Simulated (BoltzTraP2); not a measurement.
# AlGaAs₂: the thermopower peaks and the band gap

AlGaAs₂, trigonal, space group R3m (No. 160), with a = 4.008 Å and c = 19.631 Å. Bands from the unnamed code with PBEsol, interpolated and summed by BoltzTraP2 with a constant relaxation time.

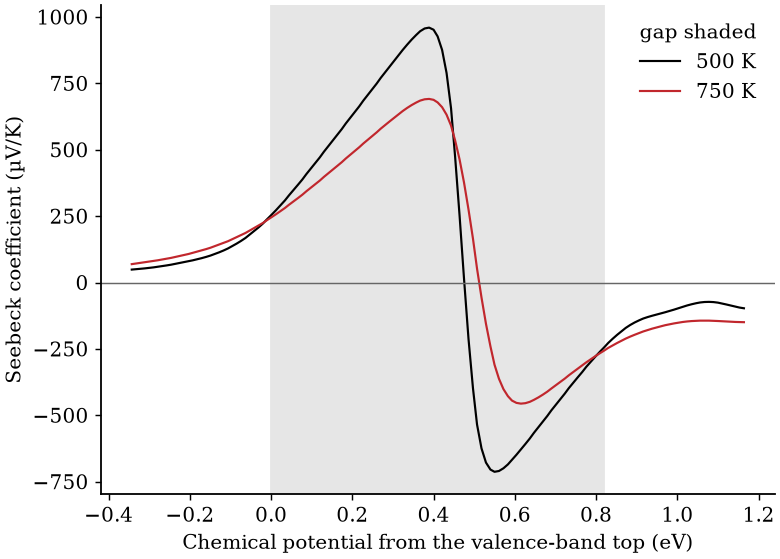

At 500 K S reaches 960 µV/K on the hole side of the gap and −713 µV/K on the electron side. It passes through zero at 0.48 eV, where the parts of holes and electrons cancel. The rule of Goldsmid and Sharp, E_g ≈ 2e|S|T at the largest |S|, gives 0.96 eV; the gap of these bands is 0.82 eV. The rule is rough where one side conducts better than the other, as here. PBEsol tends to make gaps too small, and the peaks with them. Spin–orbit coupling is left out; it would split the bands at the edges, which can change the curves for holes most. The structure is taken as given: this run doesn't tell whether it is the form that the compound takes at room conditions.

Unless a measurement is named, the values are calculated.

Measured cost of this study's runs, whether or not they are used above (PBEsol, AlGaAs2, 4 atoms), all on 2 threads of AMD EPYC 9R45 (Zen 5), shared host:

| program | run | k-mesh | cutoff | dense mesh | wall time |
| --- | --- | --- | --- | --- | --- |
| unnamed code | cell relaxation | 9×9×9 | 420 eV | – | 11 s |
| unnamed code | SCF, dense-mesh levels and bands, from a saved state | 9×9×9 | 420 eV | 18×18×18 | 17 s |
| BoltzTraP2 | BoltzTraP2 interpolation and integration | – | – | 18×18×18 | 3.9 s |
